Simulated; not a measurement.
# V_O in SiO2 (P3_221), charge +2, part 2 of 2

One charge state (+2) of a vacancy in SiO2 (P3_221), run in a cell of 72 host atoms with 1 O taken out.

Plane-wave PAW DFT, PBEsol; relaxation and single points of a defect supercell at fixed charge in a uniform background.

So far: The starting structure; Geometry, PBEsol.

### Step 2. Geometry, PBEsol (continued)

Level of this step: plane-wave PAW DFT, PBEsol; relaxation of all atoms of a defect supercell at fixed charge in a uniform background.

Relaxation path:

```csv
step,energy less that of the first step (eV),largest force component (eV/Å)
1,0.0000,3.6292
2,-1.7481,2.7643
3,-3.9630,2.4582
4,-4.9496,1.1528
5,-5.3085,0.7729
6,-5.5324,0.5961
7,-5.7695,0.4547
8,-6.0334,0.5094
9,-6.0425,1.4599
10,-6.2125,0.4581
11,-6.2821,0.1233
12,-6.2864,0.0444
13,-6.2869,0.0116
```

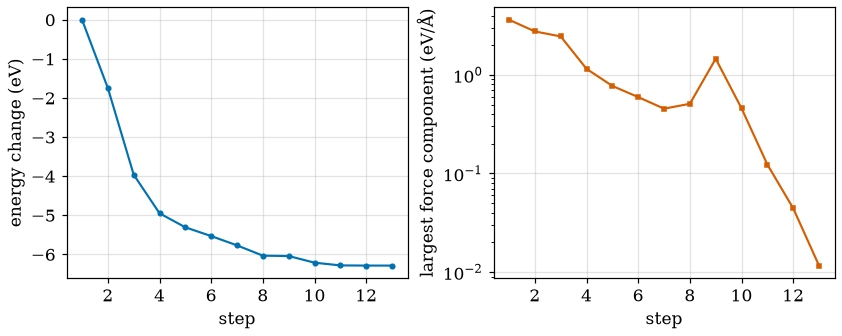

Energy and largest force along the relaxation.

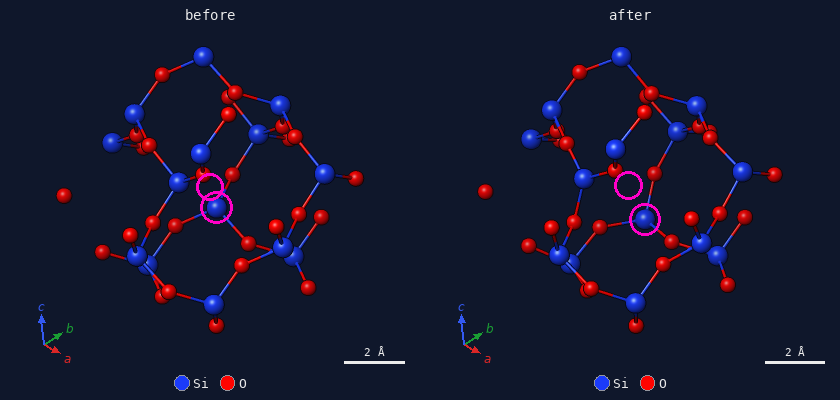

Before and after: the atoms that start within 5 Å of the centre. Si20, which moves most, is ringed if it is among them. A ring with no atom in it marks the empty centre. Bonds to atoms that aren't drawn are left out.

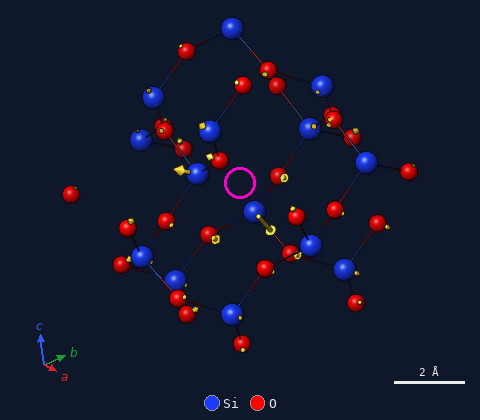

Displacements in the relaxation from the typed sites near the centre, scaled, the mean shift taken out; the longest in the cell stands for 1.38 Å. A ring marks the centre wherever it is empty. Bonds to atoms that aren't drawn are left out.

The atoms that moved most (Å, from the sites as typed, ahead of the random displacement, the mean shift of all atoms taken out):

```csv
atom,dx,dy,dz,length
Si20,-0.790,0.696,-0.890,1.379
Si10,0.130,-0.572,0.251,0.638
O23,0.292,-0.165,0.305,0.453
O4,-0.207,0.289,-0.265,0.443
O24,-0.239,0.245,-0.155,0.376
O31,-0.243,-0.167,0.232,0.375
O26,-0.192,0.271,-0.143,0.361
O16,0.019,-0.261,0.156,0.304
```

The largest force component ends at 0.0116 eV/Å, within the tolerance of 0.02 eV/Å. The energy fell by 6.29 eV, counted from the randomly displaced start.

Neighbours of the ideal centre at the end:

```csv
atom,distance (Å)
Si10,2.252
O6,2.560
O14,2.687
O16,2.839
O26,2.913
O4,2.961
Si20,2.996
O24,3.007
```

Among the atoms that came to bonding distance: Si20–O23 1.82 Å (from 3.65).

### Step 3. Single point on the relaxed structure

Defect states can disperse in a cell of this size, so the energy is taken again at a 2×2×2 shifted mesh, on the relaxed structure. This run also reports how far each state near the gap is spread.

The sampling is now a 2×2×2 shifted mesh.

File qp2.point/input.yaml:

```yaml
crystal:
  checkpoint: "../qp2.relax.run"
  host: checkpoint
total_charge: 2
basis:
  ecutwfc: 420
  xc_grid: 2
hamiltonian:
  xc: pbesol
kpoints:
  mp_grid: { grid: [2, 2, 2], shift: [0.5, 0.5, 0.5] }
scf:
  occupations: { method: fermi_dirac, width: 0.01 }
  max_iter: 80
output:
  forces: true
  eigenvalues: true
  charged_corrections:
    epsilon: [2.49, 2.49, 2.52]
    static_epsilon: [4.62, 4.62, 4.85]
    defect_position: [0.293451, 0.427731, 0.440576]
  eigenstates: { localisation: true }
  populations: true
  band_densities: [{ bands: [v1, v1] }, { bands: [c1, c1] }]
  write_density: true
  write_potential: true
  volumetric_format: npy
checkpoint:
  read: "../qp2.relax.run"
  write: "../qp2.point.run"
  compress: false
  write_wavefunctions: false
  write_every: 100000
```

The run is started by

```bash
$ dft run input.yaml --threads 8 --pin off --max-ram 22609MiB --backend cpu --events-out ev --progress --plain --runs-dir out
```

Numbers of over 12 decimals in the logs are rounded to 6 here.

The log of the run:

```text
[...]
crystal.checkpoint: the structure is that of <dir>, a `relax` run, at its step 13: its result, under pbesol at a charge of 2 e; 71 atoms read, 0 with a starting moment; crystal.structure_sha256 for this input is
[...]
Crystal: 71 atoms, lattice volume = 922.944 Å³
Basis set: ecut = 420 eV, 18049 PW (Γ), exchange–correlation on 144×144×150 points (8 copies of the dense FFT grid, shifted against one another)
Bands: 259, of which v1, the nominal top of the filled ones, is band 188 counted from 1 (187 counted from 0)
Symmetry: 1 space group operations
[...]
k-points: 4 of 8 (time reversal used)
[...]
Stability of the state it starts from, as read at its close in the unpolarized treatment: not read negative (Ritz values of 1 − χ₀K, real part plus size of imaginary part, from 1.0 to 1.2, by its mixing steps under no symmetry)
[...]
iter 1 solved again at ethr=2.87e-7 eV; its pass at ethr=3.10e-3 eV (dr2=1.08e-3 eV) is discarded
[...]
SCF iter   4: F=-41363.668608 eV  HF=-41363.668608 eV  |F-HF|=2.97e-8  |Δ(HF+E_count)|=   1.02e-7  Δρ=2.49e-6  dr2=5.53e-8  ethr=2.66e-11  ⟨swp⟩=9.8  Hψ=7511  notcnv=0
SCF 1 converged in 4 iterations: F = -41363.668608 eV  dr2 = 5.53e-8
[...]
SCF converged after 4 iterations
Free energy (F): -41363.668608 eV
[...]
Internal energy: -41363.668608 eV  (E = F + TS)
E sigma→0 (E₀):  -41363.668608 eV
Fermi energy:    4.617417 eV
[...]
--- Forces (eV/Å), atoms counted from 1 ---
  atom   1  Si     0.00023600    -0.00022174    -0.00144679
  atom   2  Si     0.00111065     0.00158286    -0.00057191
  [... 1 atom left out ...]
  atom   4  O     -0.00883612     0.00699533    -0.00156265
  [... 1 atom left out ...]
  atom   6  O     -0.00173785     0.00129666     0.00577222
  [... 3 atoms left out ...]
  atom  10  Si     0.00017179    -0.00196992    -0.00372518
  [... 3 atoms left out ...]
  atom  14  O     -0.00698400    -0.00160603     0.00062660
  [... 1 atom left out ...]
  atom  16  O      0.00262665     0.00142973     0.00081274
  [... 3 atoms left out ...]
  atom  20  Si     0.00080523    -0.00501056    -0.00164998
  [... 3 atoms left out ...]
  atom  24  O     -0.00294448     0.00355951     0.00514755
  [... 1 atom left out ...]
  atom  26  O      0.00556699    -0.00100022    -0.00022053
  [... 7 atoms left out ...]
  atom  34  O      0.00109522     0.00173217     0.00118269
  atom  35  O      0.00616614    -0.00285639     0.00117355
  [... 36 atoms left out ...]
  max |Σ_I F_I| component: 1.28e-4 eV/Å
[...]
F Makov-Payne    = n/a  (the rows are of the electrons' constant alone; dft place-levels tells what screens the charge)
[...]
--- Band table (eV) ---
[...]
[... further k-points left out ...]
--- Löwdin populations: 71 sites ---
  site symbol       q [e]
     0     Si      2.2215
     1     Si      2.2222
  [... 1 atom left out ...]
     3      O      6.7483
  [... 1 atom left out ...]
     5      O      6.7036
  [... 3 atoms left out ...]
     9     Si      2.1581
  [... 3 atoms left out ...]
    13      O      6.7232
  [... 1 atom left out ...]
    15      O      6.7202
  [... 3 atoms left out ...]
    19     Si      2.2381
  [... 3 atoms left out ...]
    23      O      6.7586
  [... 1 atom left out ...]
    25      O      6.7462
  [... 7 atoms left out ...]
    33      O      6.7600
    34      O      6.7685
  [... 36 atoms left out ...]
  spilling = 0.013706 (of n_electrons = 376.000000)
--- Band densities, each state counted as filled ---
  window                                       electrons  max residual (eV)  cut levels
  bands: [v1, v1]                               2.000000             2.3e-9           0
  bands: [c1, c1]                               2.000000             7.6e-5           0
```

The job ended after 49 s (8 threads of Arm Neoverse V2, shared host; peak memory 4.3 GiB; 5.6 min of CPU time).

Reading the cycles: dr2 is the Hartree energy of the density residual (eV), the measure of convergence; HF is the Harris–Foulkes estimate of the energy, which meets the free energy F at convergence.

Under PBEsol at a 2×2×2 shifted mesh the largest force component on this structure is 0.01 eV/Å.

From eigenstates.tsv, first k-point; energies on the run's zero. The participation number counts the atoms that a state is spread over, of 71; bands count from 0.

```csv
spin,band,energy (eV),occupation,participation,largest share on,share
both,182,2.067,2.00,25.1,O35,0.09
both,183,2.105,2.00,29.5,O5,0.06
both,184,2.168,2.00,28.3,O51,0.07
both,185,2.214,2.00,25.4,O68,0.10
both,186,2.264,2.00,24.7,O58,0.08
both,187,2.275,2.00,20.1,O49,0.11
both,188,6.995,0.00,4.6,Si10,0.42
both,189,7.700,0.00,3.5,Si10,0.50
both,190,8.368,0.00,22.3,O23,0.12
both,191,9.197,0.00,57.5,O23,0.03
both,192,9.553,0.00,51.8,O15,0.04
```

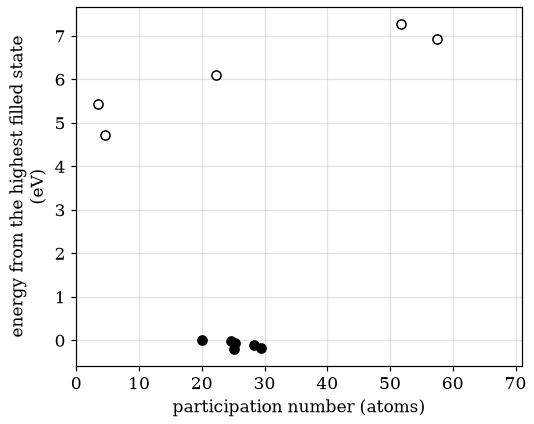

States next to the filling edge at the first k-point: energy against spread. Filled marks are occupied, open marks empty.

Under PBEsol at the first k-point of a 2×2×2 shifted mesh, the highest filled state is spread over 20 of 71 atoms, and the lowest empty one, 4.72 eV above it, is spread over 5 of 71 atoms.

Löwdin populations of the atoms near the centre, and their excess over far atoms of the same element, which can also hold differences between inequivalent host sites (the log counts sites from 0):

```csv
atom,distance from the centre (Å),electrons,excess
Si10,2.25,2.158,-0.067
O6,2.56,6.704,-0.058
O14,2.69,6.723,-0.038
O16,2.84,6.720,-0.041
O26,2.91,6.746,-0.015
O4,2.96,6.748,-0.013
Si20,3.00,2.238,0.013
O24,3.01,6.759,-0.003
```

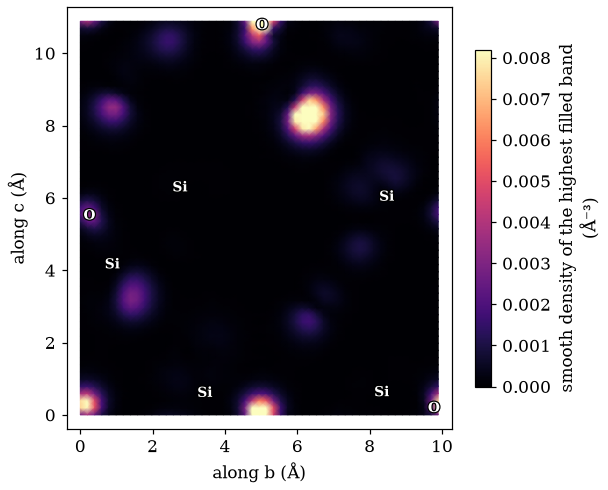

Smooth density of the highest filled band in the bc plane at fractional x = 0.294, through the centre, with atoms of Si and O within 0.45 Å of it.

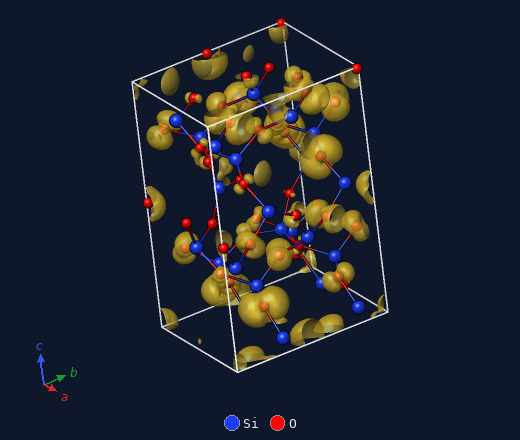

Surface of smooth density of the highest filled band = 0.0096 Å⁻³, which holds about 70 % of the integral of its size. Bonds to atoms that aren't drawn are left out.

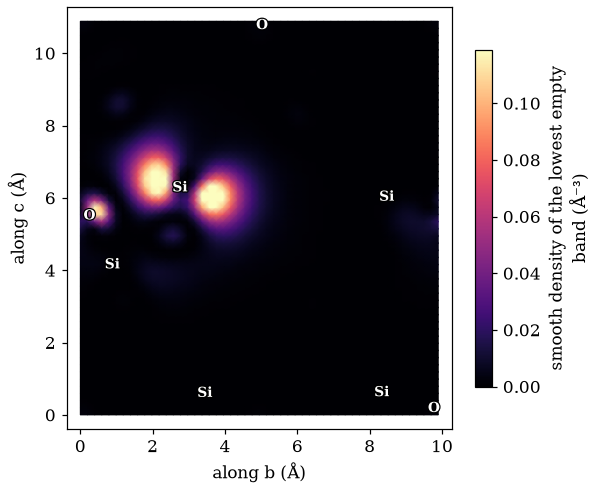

Smooth density of the lowest empty band in the bc plane at fractional x = 0.294, through the centre, with atoms of Si and O within 0.45 Å of it.

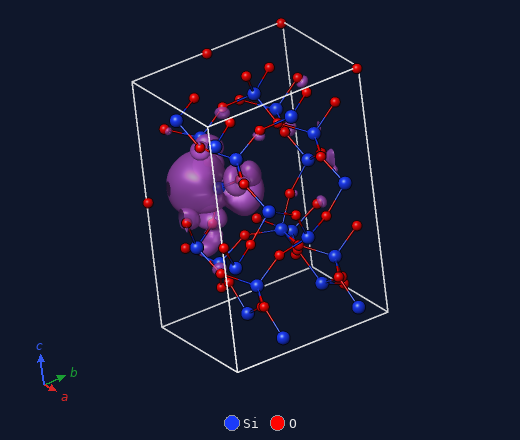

Surface of smooth density of the lowest empty band = 0.016 Å⁻³, which holds about 70 % of the integral of its size. Bonds to atoms that aren't drawn are left out.

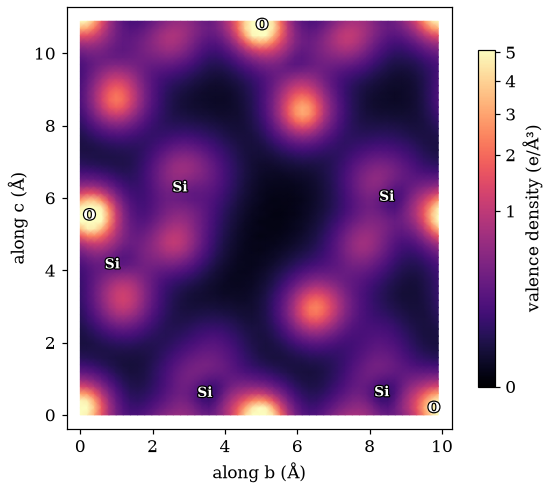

Valence density in the bc plane at fractional x = 0.294, through the centre, with atoms of Si and O within 0.45 Å of it. It is the smooth field of the valence electrons, not physical close to the nuclei. The colour scale is stretched toward low values.

From the caveats of place-levels on the PBEsol run of this state at a 2×2×2 shifted mesh, each cut to its opening words:

- charge +2: it parts from the run at its places by a charge that spreads by about 2.4 Å along one vector (1.5 Å or more is wide), by its potential at epsilon [2.49, 2.49, [...]
- charge +2: its alignment with the host at atomic sites is doubtful: a part of the defect, Si at [0.1958, 0.5814, 0.2516], stands 3.00 Å off the defect's place or the [...]
- charge +2: its alignment with the host at atomic sites is doubtful: the mean over the far sites moves by +0.1149 eV from their farther parts to their nearer, more than [...]
- charge +2: the far atoms show a dipole or second moment of the defect's charge, for which the correction takes or leaves out 0.63 eV: further moments aren't read, and the [...]

### Step 4. What came out

```
charge                                                                 : +2
total moment                                                           : none, the run has no spin polarisation
energy gained in the first finished relaxation of this state as set up : 6.29 eV, from the randomly displaced start
largest displacement from the ideal sites                              : 1.38 Å
atoms nearest to the centre                                            : Si 2.25, O 2.56, O 2.69, O 2.84, O 2.91, O 2.96, Si 3.00, O 3.01 Å
highest filled state at the first k-point                              : spread over 20 of 71 atoms
lowest empty state at the first k-point                                : 4.72 eV above it, spread over 5 of 71 atoms
```

What this shows: At charge +2 the cell relaxes by 6.29 eV from its start (a figure that depends in part on that start) in its first finished relaxation; after the last one (PBEsol) atoms stand up to 1.38 Å from the ideal sites; at the first k-point the highest filled state is spread over 20 of 71 atoms and the lowest empty one lies 4.72 eV above it. place-levels (PBEsol) holds charge +2 at 0 μB, and puts (+2/+1) at 2.60 eV (no change of the lowest state) above the valence top, with a gap of 5.72 eV. The energy fell by 6.287 eV from the randomly displaced start; against the sites as typed, Si20 ends farthest off, by 1.38 Å, once the mean shift is taken out. Atoms in the farther half of the cell moved by 0.12 Å (median): the host may distort by itself, the coarse k-points may move its atoms, or the cell is too small for the defect's strain, so these moves and energies may not be those of an isolated defect. Against a neutral run at the same places, place-levels reads the difference in charge as wide (2.36 Å where it is widest against the cell, wide from 1.48 Å); the carrier so read can be that of either run. Limits: PBEsol makes the gap too small and tends to spread out bound carriers.

[Logs are printed without paths, hosts, clocks, repeated set-up lines and the standing remarks that a program may print on its own settings, such as how far it seeks lower states.]

[Hosts, paths, dates, database ids (printed as entryN), source tags and the programs' standing remarks are cut or masked in the printed files.]

[A defect's name tells the site on which it was built; relaxed atoms can leave that site.]

[For some hosts the program warned that the k-mesh of the response run may be too coarse for force constants and the static dielectric constant; such warnings are not shown here.]
